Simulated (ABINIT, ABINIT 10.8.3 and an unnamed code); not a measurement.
## SnS2 (P-3m1): one GW calculation in two programs

Wanted: a cross-check of GW on SnS2 (P-3m1) between programs and kinds of potentials.

Main program and level: ABINIT 10.8.3 and the unnamed code; PBE and many-body steps on it, plane waves.

## Step 1: Starting point

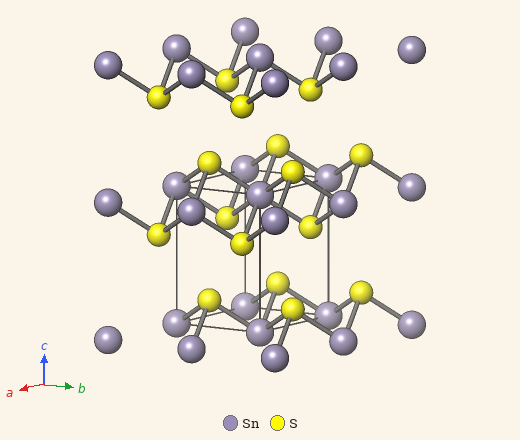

The starting structure, seen from a free direction (tin purple, sulfur yellow). 2×2×2 cells are drawn. Bonds to atoms that aren't drawn are left out. Some periodic images of atoms are drawn too.

 The runs that relaxed it are not among those shown.

## Step 2: Empty states on the mesh, 3×3×2 mesh, 460 bands

This step: ABINIT 10.8.3; DFT, PBE, plane waves, norm-conserving pseudopotentials.

The sums over transitions need many empty states on a uniform mesh; this step solves for them.

Contents of run.abi:

```
acell 3*1.0 Angstrom
rprim 
  3.645599877581 0.000000028408 0.000000000000
  -1.822799963392 3.157182091815 0.000000000000
  0.000000000000 0.000000000000 5.893400000000
ntypat 2
znucl 50 16
natom 3
typat 1 2 2
xred 
  -0.000000000000 0.000000000000 0.000000000000
  0.333333333333 0.666666666667 0.252241545298
  0.666666666667 0.333333333333 0.747758454702
pp_dirpath "pseudos"
pseudos "Sn.upf, S.upf"
ecut 38
ngkpt 3 3 2
nshiftk 1
shiftk 0 0 0
kptopt 1
chksymbreak 0
irdden 1
istwfk *1
nband 460
prtvol 0
optdriver 6
gwr_task "HDIAGO"
paral_kgb 0
occopt 1
indata_prefix "in"
outdata_prefix "out"
tmpdata_prefix "tmp"
```

The run is started by

```
OMP_NUM_THREADS=1 mpirun -n 8 abinit run.abi > log
```

Numbers of over 12 decimals in the logs are rounded to 6 here.

The log of the run:

```text
.Version 10.8.3 of ABINIT. v10.8.2 released Aug 2026.

 Symmetries : space group P-3 m 1 (#164); Bravais hP (primitive hexag.)
[... echo of the input left out ...]
== DATASET  1 ==================================================================
-   mpi_nproc: 8, omp_nthreads: 1 (-1 if OMP is not activated)

--- !DatasetInfo
iteration_state: {dtset: 1, }
dimensions: {natom: 3, nkpt: 6, mband: 460, nsppol: 1, nspinor: 1, nspden: 1, mpw: 5179, }
cutoff_energies: {ecut:  38.0, pawecutdg:  -1.0, }
[...]
Indirect band gap semiconductor
 Fundamental gap:     1.876 (eV)
   VBM:     4.746 (eV) at k: [ 0.0000E+00,  0.0000E+00,  0.0000E+00]
   CBM:     6.622 (eV) at k: [ 3.3333E-01,  0.0000E+00,  5.0000E-01]
 Direct gap:         1.925 (eV) at k: [ 0.0000E+00,  0.0000E+00,  0.0000E+00]

== END DATASET(S) ==============================================================
================================================================================

 -outvars: echo values of variables after computation  --------
           etotal      0.0000000000E+00
            nband         460
             nkpt           6
          spgroup         164
 [... the other variables as echoed above ...]

 Calculation completed.
```

Numbers from this step:

```
gap                                                           : 1.876 eV
k of the valence top                                          : 0, 0, 0
k of the conduction bottom                                    : 0.3333, 0, 0.5
least direct gap                                              : 1.925 eV
k points computed                                             : 6
lowest point of the top converged band, above the valence top : 187.8939 eV
```

On this mesh the gap is 1.876 eV.

The density comes from a self-consistent run that is not shown.

## Step 3: Screening, 3×3×2 mesh, 194 bands, screening to 176.9 eV

The RPA dielectric matrix is built and inverted for each q.

This step: RPA screening on PBE, plane waves, norm-conserving pseudopotentials.

run.abi, as its differences from that of step 2:

```diff
@@ -21,10 +21,11 @@
 chksymbreak 0
-irdden 1
 istwfk *1
-nband 460
-prtvol 0
-optdriver 6
-gwr_task "HDIAGO"
-paral_kgb 0
 occopt 1
+irdwfk 1
+optdriver 3
+nband 194
+ecuteps 6.5
+inclvkb 2
+awtr 1
+symchi 1
 indata_prefix "in"
```

The log of the run:

```text
.Version 10.8.3 of ABINIT. v10.8.2 released Aug 2026.

 Symmetries : space group P-3 m 1 (#164); Bravais hP (primitive hexag.)
[... echo of the input left out ...]
== DATASET  1 ==================================================================
-   mpi_nproc: 8, omp_nthreads: 1 (-1 if OMP is not activated)

--- !DatasetInfo
iteration_state: {dtset: 1, }
dimensions: {natom: 3, nkpt: 6, mband: 194, nsppol: 1, nspinor: 1, nspden: 1, mpw: 5179, }
cutoff_energies: {ecut:  38.0, pawecutdg:  -1.0, }
electrons: {nelect:   3.40000000E+01, charge:   0.00000000E+00, occopt:   1.00000000E+00, tsmear:   1.00000000E-02, }

 SCREENING: Calculation of the susceptibility and dielectric matrices

 Based on a program developped by R.W. Godby, V. Olevano, G. Onida, and L. Reining.
 Incorporated in ABINIT by V. Olevano, G.-M. Rignanese, and M. Torrent.
.Using double precision arithmetic ; gwpc =  8

[... cell and pseudopotentials left out ...]
--------------------------------------------------------------------------------

 ==== K-mesh for the wavefunctions ====
 Number of points in the irreducible wedge :     6
[... list of points left out ...]
 Together with 12 symmetry operations and time-reversal symmetry
 yields    18 points in the full Brillouin Zone.

 ==== Q-mesh for the screening function ====
 Number of points in the irreducible wedge :     6
[... list of points left out ...]
 Together with 12 symmetry operations and time-reversal symmetry
 yields    18 points in the full Brillouin Zone.

 setmesh: FFT mesh size selected  =    24x   24x   45
          total number of points  =        25920

 vcoul_init : cutoff-mode = AUXILIARY_FUNCTION
 q-points for optical limit:   1
     1)      0.000010    0.000020    0.000030

- screening: taking advantage of time-reversal symmetry
- Maximum band index for partially occupied states nbvw = 17
- Remaining bands to be divided among processors   nbcw = 177
- Number of bands treated by each node ~22

 Number of electrons calculated from density =   34.0000; Expected =   34.0000
 average of density, n =  0.074276
 r_s =    1.4758
 omega_plasma =   26.2893 [eV]

 calculating chi0 at frequencies [eV] :
  1    0.000000E+00    0.000000E+00
  2    0.000000E+00    2.628933E+01

--------------------------------------------------------------------------------
  q-point number  1        q = ( 0.000000, 0.000000, 0.000000) [r.l.u.]
--------------------------------------------------------------------------------
[... chi0 elements left out ...]
 For q-point:  0.000010 0.000020 0.000030
  dielectric constant =  11.3893
  dielectric constant without local fields =  13.2616

  Average fulfillment of the sum rule on Im[epsilon] for q-point    1 :     75.04  [%]
[... wings left out ...]
  q-point number  2        q = ( 0.333333, 0.000000, 0.000000) [r.l.u.]
--------------------------------------------------------------------------------
[... chi0 elements left out ...]
  Average fulfillment of the sum rule on Im[epsilon] for q-point    2 :     78.69  [%]

 [... 4 further q-points ...]
```

This step gave:

| Property | Result |
| --- | --- |
| ε∞ with local fields, on this mesh, along the program's q direction | 11.39 |
| the same without local fields | 13.26 |
| plasma frequency | 26.29 eV |
| plane waves in the screening matrix | 373 |

Local fields lower ε∞ by 14 %. On a Γ-centred mesh this coarse the value itself is usually too large, while a short band sum pulls it down.

## Step 4: ABINIT, norm-conserving, Godby-Needs plasmon pole

The self-energy is evaluated for the states that the input lists, and the levels follow from it, in one-shot runs by the linearised quasiparticle equation.

This step: G0W0 on PBE, plane waves, norm-conserving pseudopotentials.

run.abi, as its differences from that of step 3:

```diff
@@ -24,8 +24,17 @@
 irdwfk 1
-optdriver 3
+optdriver 4
 nband 194
+gwcalctyp 0
+ecutsigx 38
+symsigma 1
+nkptgw 2
+kptgw 
+  0.0000000000 0.0000000000 0.0000000000
+  0.3333333333 0.0000000000 0.5000000000
+bdgw 
+  15 19
+  16 19
 ecuteps 6.5
-inclvkb 2
-awtr 1
-symchi 1
+irdscr 1
+ppmodel 1
 indata_prefix "in"
```

The log of the run:

```text
.Version 10.8.3 of ABINIT. v10.8.2 released Aug 2026.

 Symmetries : space group P-3 m 1 (#164); Bravais hP (primitive hexag.)
[... echo of the input left out ...]
== DATASET  1 ==================================================================
-   mpi_nproc: 8, omp_nthreads: 1 (-1 if OMP is not activated)

--- !DatasetInfo
iteration_state: {dtset: 1, }
dimensions: {natom: 3, nkpt: 6, mband: 194, nsppol: 1, nspinor: 1, nspden: 1, mpw: 5179, }
cutoff_energies: {ecut:  38.0, pawecutdg:  -1.0, }
electrons: {nelect:   3.40000000E+01, charge:   0.00000000E+00, occopt:   1.00000000E+00, tsmear:   1.00000000E-02, }

 SIGMA: Calculation of the GW corrections

 Based on a program developped by R.W. Godby, V. Olevano, G. Onida, and L. Reining.
 Incorporated in ABINIT by V. Olevano, G.-M. Rignanese, and M. Torrent.
.Using double precision arithmetic ; gwpc =  8

[... cell and pseudopotentials left out ...]
--------------------------------------------------------------------------------

 ==== K-mesh for the wavefunctions ====
 Number of points in the irreducible wedge :     6
[... list of points left out ...]
 Together with 12 symmetry operations and time-reversal symmetry
 yields    18 points in the full Brillouin Zone.

 ==== Q-mesh for screening function ====
 Number of points in the irreducible wedge :     6
[... list of points left out ...]
 Together with 12 symmetry operations and time-reversal symmetry
 yields    18 points in the full Brillouin Zone.

 vcoul_init : cutoff-mode = AUXILIARY_FUNCTION
 q-points for optical limit:   1
     1)      0.000010    0.000020    0.000030
 setmesh: FFT mesh size selected  =    36x   36x   64
          total number of points  =        82944

 Number of electrons calculated from density =   34.0000; Expected =   34.0000
 average of density, n =  0.074276
 r_s =    1.4758
 omega_plasma =   26.2893 [eV]

 === KS Band Gaps ===
  >>>> For spin  1
   Minimum direct gap =   1.9251 [eV], located at k-point      :   0.0000  0.0000  0.0000
   Fundamental gap    =   1.8758 [eV], Top of valence bands at :   0.0000  0.0000  0.0000
                                       Bottom of conduction at :   0.3333  0.0000  0.5000
 SIGMA fundamental parameters:
 PLASMON POLE MODEL  1
 number of plane-waves for SigmaX                 5179
 number of plane-waves for SigmaC and W            373
 number of plane-waves for wavefunctions          5179
 number of bands                                   194
 number of independent spin polarizations            1
 number of spinorial components                      1
 number of k-points in IBZ                           6
 number of q-points in IBZ                           6
 number of symmetry operations                      12
 number of k-points in BZ                           18
 number of q-points in BZ                           18
 number of frequencies for dSigma/dE                 9
 frequency step for dSigma/dE [eV]                0.25
 number of omega for Sigma on real axis              0
 max omega for Sigma on real axis  [eV]           0.00
 zcut for avoiding poles [eV]                     0.10

 EPSILON^-1 parameters (SCR file):
 dimension of the eps^-1 matrix on file            373
 dimension of the eps^-1 matrix used               373
 number of plane-waves for wavefunctions          5179
 number of bands                                   194
 number of q-points in IBZ                           6
 number of frequencies                               2
 number of real frequencies                          1
 number of imag frequencies                          1

 matrix elements of self-energy operator (all in [eV])

 Perturbative Calculation

--- !SelfEnergy_ee
iteration_state: {dtset: 1, }
kpoint     : [   0.000,    0.000,    0.000, ]
spin       : 1
KS_gap     :    1.925
QP_gap     :    2.834
Delta_QP_KS:    0.909
data: !SigmaeeData |
     Band     E0 <VxcDFT>   SigX SigC(E0)      Z dSigC/dE  Sig(E)    E-E0       E
       15   4.422 -13.639 -16.287   1.964   0.768  -0.302 -14.164  -0.525   3.897
       16   4.422 -13.639 -16.287   1.964   0.768  -0.302 -14.164  -0.525   3.897
       17   4.746 -13.501 -16.067   1.847   0.771  -0.298 -14.056  -0.555   4.192
       18   6.671 -13.073  -8.875  -3.752   0.795  -0.257 -12.718   0.355   7.026
       19   8.465 -10.906  -6.206  -4.339   0.807  -0.240 -10.614   0.291   8.756

--- !SelfEnergy_ee
iteration_state: {dtset: 1, }
kpoint     : [   0.333,    0.000,    0.500, ]
spin       : 1
KS_gap     :    2.378
QP_gap     :    3.262
Delta_QP_KS:    0.884
data: !SigmaeeData |
     Band     E0 <VxcDFT>   SigX SigC(E0)      Z dSigC/dE  Sig(E)    E-E0       E
       16   3.697 -12.715 -15.587   2.083   0.772  -0.296 -13.323  -0.608   3.089
       17   4.244 -13.340 -16.039   1.982   0.768  -0.303 -13.890  -0.550   3.694
       18   6.622 -12.867  -8.977  -3.470   0.793  -0.260 -12.533   0.334   6.956
       19   9.731 -11.008  -6.283  -4.390   0.801  -0.248 -10.740   0.269  10.000

== END DATASET(S) ==============================================================
================================================================================

 -outvars: echo values of variables after computation  --------
           etotal      0.0000000000E+00
            nband         194
             nkpt           6
          spgroup         164
 [... the other variables as echoed above ...]

 Calculation completed.
```

This step gave:

| Item | Value |
| --- | --- |
| G0W0 gap on the points computed | 2.764 eV |
| starting gap on the mesh | 1.876 eV |
| k of the valence top | 0, 0, 0 |
| k of the conduction bottom | 0.3333, 0, 0.5 |
| Z at the valence top | 0.771 |
| Z at the conduction bottom | 0.793 |
| least direct G0W0 gap on the computed points | 2.834 eV |

The gap on the mesh goes from 1.88 eV to 2.76 eV, a correction of +0.89 eV.

## Step 5: unnamed code, norm-conserving, Godby-Needs plasmon pole

This step: unnamed code; G0W0 on PBE, plane waves, norm-conserving pseudopotentials.

Now the one-shot GW correction: screening in the RPA, then the self-energy of the levels asked for.

Contents of input.yaml:

```yaml
crystal:
  lattice:
    - [3.6455998776, 2.84e-08, 0.0]
    - [-1.8227999634, 3.1571820918, 0.0]
    - [0.0, 0.0, 5.8934]
  atoms:
    - { symbol: Sn, position: [0.0, 0.0, 0.0] }
    - { symbol: S, position: [0.3333333333, 0.6666666667, 0.2522415453] }
    - { symbol: S, position: [0.6666666667, 0.3333333333, 0.7477584547] }
kpoints:
  mp_grid: { grid: [3, 3, 2] }
hamiltonian:
  xc: pbe
  pseudopotentials: { kind: nc, accuracy: stringent }
scf:
  occupations: { method: fixed }
gw:
  n_empty_bands: 177
  ecut_chi: 176.87
  qp_bands: [v2, c2]
  qp_kpoints: [[0.0, 0.0, 0.0], [0.3333333333333, 0.0, 0.5]]
  screening: { model: godby_needs }
  pair_densities: pseudo
  plasmon_pole_fit_frequency: 26.2893
basis:
  ecutwfc: 1034.03
```

The run is started by

```
dft run input.yaml --threads 8 --pin off --max-ram 14745MiB --backend cpu --events-out ev --progress --plain --runs-dir out
```

The log of the run:

```text
Warning: basis.ecutwfc = 1034.03 eV is below the records' recommended 1387.780699 eV, and the density's cutoff is lower with it unless basis.ecutrho_ratio is high enough to keep the records' density cutoff: compare with a run at a higher cutoff
Engine: dft, x86_64-unknown-linux-gnu
Pseudopotentials: kind: nc
Pseudopotential: Sn, nc, valence charge 22, recommended cutoff 1387.780699 eV (normal), Sn.nc.paw (PseudoDojo's, or run here from an input of PseudoDojo's; its table is named by hamiltonian.pseudopotentials.accuracy)
Pseudopotential: S, nc, valence charge 6, recommended cutoff 770 eV (normal), S.nc.paw (PseudoDojo's, or run here from an input of PseudoDojo's; its table is named by hamiltonian.pseudopotentials.accuracy)
Functional definition: PBE
  parameter kappa = 0.804
  parameter beta = 0.066725
  exchange = pbe_x(kappa = kappa, mu = beta*pi^2/3)
  correlation = pbe_c(beta = beta)
Crystal: 3 atoms, lattice volume = 67.832 Å³
Basis set: ecut = 1034.03 eV, 5179 PW (Γ)
Bands: 21, of which v1, the nominal top of the filled ones, is band 17 counted from 1 (16 counted from 0)
Symmetry: 12 space group operations
Space group: P-3m1 (ITA 164), of the structure as read, at distance tolerance 4.1e-5 Å
k-points: 6 of 18
Non-local potential: Sn, projectors of the file, l = 0: 2, l = 1: 2, l = 2: 2
Non-local potential: S, projectors of the file, l = 0: 2, l = 1: 2, l = 2: 2
Initial density: superposition of atomic densities (chi_scale 0.1, normalization cell, long waves kept (reshape's long-wave potential 0.10 eV rms))
Initial wavefunctions: pseudopotential atomic-orbital guess
Functional: x = pbe(κ = 0.804, μ = 0.219515), c = pbe(β = 0.066725)
SCF iter   1: F=—  HF=-6628.875900 eV  |F-HF|=—  |Δ(HF+E_count)|=         —  Δρ=3.77e-2  dr2=1.06e0  ethr=3.10e-3  ⟨swp⟩=5.3  Hψ=554  notcnv=0  defer=9
preconditioner: auto → Resta (q_TF=auto, 2.432 Å⁻¹)  ε∞=3.0  [insulator: Δε(μ)=1.667 eV  Ē_g=16.268 eV  n_scr=22 (ndim 8)  ℏωp=23.0 eV  f_vac=0.019  ε∞_Penn≈3.0]
SCF iter   2: F=—  HF=-6628.644348 eV  |F-HF|=—  |Δ(HF+E_count)|=   2.32e-1  Δρ=1.89e-2  dr2=2.19e-1  ethr=3.10e-3  ⟨swp⟩=2.8  Hψ=198  notcnv=0  defer=10
SCF iter   3: F=—  HF=-6628.622771 eV  |F-HF|=—  |Δ(HF+E_count)|=   2.16e-2  Δρ=3.94e-3  dr2=7.49e-3  ethr=6.43e-4  ⟨swp⟩=2.7  Hψ=184  notcnv=0  defer=11
SCF iter   4: F=—  HF=-6628.627140 eV  |F-HF|=—  |Δ(HF+E_count)|=   4.37e-3  Δρ=9.29e-4  dr2=7.17e-4  ethr=2.20e-5  ⟨swp⟩=3.0  Hψ=193  notcnv=0  defer=10
SCF iter   5: F=—  HF=-6628.627405 eV  |F-HF|=—  |Δ(HF+E_count)|=   2.65e-4  Δρ=2.62e-4  dr2=4.87e-5  ethr=2.11e-6  ⟨swp⟩=2.0  Hψ=194  notcnv=0  defer=10
SCF iter   6: F=—  HF=-6628.627496 eV  |F-HF|=—  |Δ(HF+E_count)|=   9.08e-5  Δρ=8.37e-5  dr2=8.34e-6  ethr=1.43e-7  ⟨swp⟩=2.8  Hψ=258  notcnv=0  defer=10
SCF iter   7: F=—  HF=-6628.627499 eV  |F-HF|=—  |Δ(HF+E_count)|=   2.51e-6  Δρ=4.28e-5  dr2=2.59e-6  ethr=2.45e-8  ⟨swp⟩=3.5  Hψ=244  notcnv=0  defer=10
SCF iter   8: F=—  HF=-6628.627498 eV  |F-HF|=—  |Δ(HF+E_count)|=   4.37e-7  Δρ=1.61e-5  dr2=3.36e-7  ethr=7.60e-9  ⟨swp⟩=2.0  Hψ=151  notcnv=0  defer=10
SCF iter   9: F=-6628.627498 eV  HF=-6628.627498 eV  |F-HF|=1.05e-8  |Δ(HF+E_count)|=   2.54e-8  Δρ=3.45e-6  dr2=1.80e-8  ethr=2.94e-10  ⟨swp⟩=8.2  Hψ=615  notcnv=0
SCF 1 converged in 9 iterations: F = -6628.627498 eV  dr2 = 1.80e-8
NSCF: frozen V_eff on 6 k-points
G₀W₀ screening: q 1/6
[... further progress lines ...]
NSCF: frozen V_eff on 1 k-points
NSCF: frozen V_eff on 1 k-points
SCF converged after 9 iterations
Free energy (F): -6628.627498 eV
Harris-Foulkes:  -6628.627498 eV  (|F-HF|=1.05e-8)
Internal energy: -6628.627498 eV  (E = F + TS)
E sigma→0 (E₀):  -6628.627498 eV
Fermi energy:    7.496172 eV
--- Per-component energies (eV) ---
  E_band       = -800.974297
  E_kinetic    = 2312.135049
  E_local      = -7643.181840  (includes V_loc(G=0)·N_el)
  E_nonlocal   = -83.836088
  E_hartree    = 2729.589552
  E_xc         = -907.319913
  E_vxc        = -845.266656  (∫ρ·V_xc dr)
  E_ewald      = -3036.014258
  E_smearing   = -0.000000  (= −TS)
  E_closure    = 0.000000  (closes the sum)
  Σ components = -6628.627498   (vs F -6628.627498, Δ=0.00e0)
--- Band table (eV; the first three rows and the last of 6) ---
  k-point 0: bands = [... 13 lower, 6.9193, 7.1772, 7.1772, 7.4962, 9.3998, 11.1861, 12.9313, 12.9313]
  k-point 1: bands = [... 13 lower, 6.8259, 6.8259, 7.3227, 7.3227, 10.5991, 11.2500, 12.6660, 12.6660]
  k-point 2: bands = [... 13 lower, 4.7987, 5.3328, 7.0172, 7.3211, 9.6076, 12.1636, 13.6325, 13.7817]
  k-point 5: bands = [... 13 lower, 3.4484, 3.9293, 7.1574, 7.1574, 10.4868, 12.7528, 12.7528, 14.4827]
--- G₀W₀: ω_p = 26.2893 eV, 18 q-points, 177 empty bands' worth ---
  eigenvalues of the whole cell's RPA ε∞ on this k-mesh (on a slab, of 1 + 4πα/V) = 6.7209, 13.1897, 13.1897; static W/v taken at q = 0 is 0.087282
  GN-PPA: 781666/2355727 pairs with Re ω̃² < 0 across q-mesh
  bands read: the sum over 194 bands ends inside a degenerate multiplet in 2 slots, whose members it reads at an even weight; the widest, k=4: bands 194 to 195 (counted from 1) at 1/2 each
    ik  band        ε_KS         Σx   Σc(E_QP)       V_xc       Z   E_QP_lin       E_QP  E_QP is
     0    16      7.1772   -16.6192     2.3438   -13.6229  0.7625     6.5214     6.5246  root
     0    17      7.4962   -16.4068     2.2451   -13.4900  0.7639     6.8220     6.8246  root
     0    18      9.3998    -8.8889    -3.9920   -13.0815  0.7901     9.6007     9.6004  root
     0    19     11.1861    -6.2317    -4.5490   -10.9286  0.7986    11.3339    11.3340  root
     3    16      6.4383   -15.9230     2.4966   -12.6993  0.7668     5.7072     5.7112  root
     3    17      6.9994   -16.3692     2.3669   -13.3228  0.7625     6.3163     6.3199  root
     3    18      9.3548    -8.9757    -3.6889   -12.8584  0.7870     9.5489     9.5486  root
     3    19     12.4599    -6.2972    -4.6013   -11.0200  0.7930    12.5817    12.5813  root
```

Wall time 5 s (8 threads); peak memory 1.1 GiB.

This step gave:

* G0W0 gap on the points computed: 2.724 eV
* starting gap on the mesh: 1.859 eV
* Z at the valence top: 0.7639
* Z at the conduction bottom: 0.7870
* k of the valence top: 0, 0, 0
* k of the conduction bottom: 0, 0.3333, -0.5
* gap by the linearised equation: 2.727 eV

Against G0W0 in ABINIT (3×3×2 mesh, 194 bands, screening to 176.9 eV, Godby-Needs plasmon pole), the gap moves by −0.040 eV.

[end of part 1 of 2]

[Paths, hosts, dates, memory and timing lines, banners, echoed tables and standing remarks are left out of the program output.]

[Logs are printed without paths, hosts, clocks, repeated set-up lines and the standing remarks that a program may print on its own settings, such as how far it seeks lower states.]

[Runs of the session that timed out or met a known fault of the program may be left out.]

[Hosts, paths, dates, database ids (printed as entryN), source tags and the programs' standing remarks are cut or masked in the printed files.]

[G0W0 gaps are taken among the corrected bands and points alone; a level outside them can change the order at an edge.]

[Where the unnamed code stands beside ABINIT at settings called matched, ABINIT's density can come from a denser mesh and the files from another edition; pairs whose starting gaps differed by over 0.03 eV were left out, so agreement reads better than it is.]
